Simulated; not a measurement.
# MoS₂: electron bands

MoS₂ in the trigonal space group R3m, a = 3.160 Å and c = 18.450 Å. The plot shows bands calculated with the LDA+U functional (a plane-wave cutoff of 420 eV and 10 × 10 × 10 k-points). Dots are the computed points. Zero is the top of the valence band.

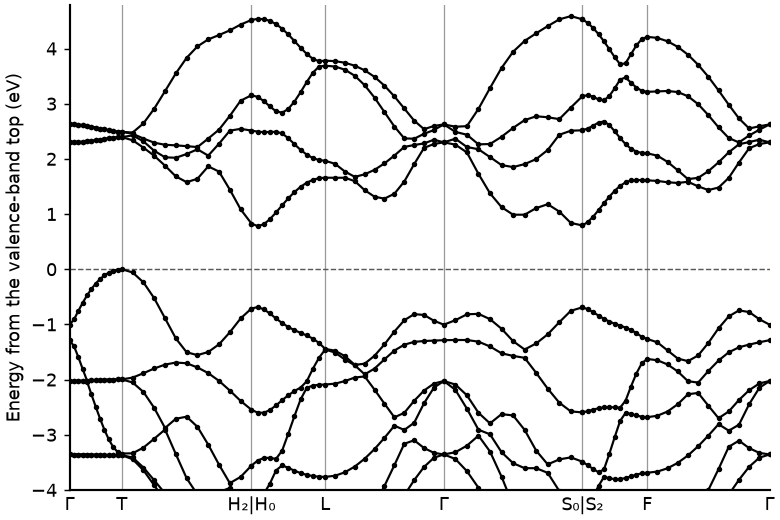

**Where on the path does the valence band peak?** At T.

**Where does the lowest empty state lie?** Between H₀ and L (about 8 % of the way from H₀).

**Is the gap on this path direct, and how large is it?** Indirect, 0.78 eV; the smallest vertical gap is 1.47 eV.

Spin–orbit coupling isn't included.

The run (SCF, bands and DOS, LDA+U, MoS2, 3 atoms, k-mesh 10×10×10, cutoff 420 eV, dense mesh 18×18×18) took 40 s on 2 threads of Arm Neoverse V1, shared host.
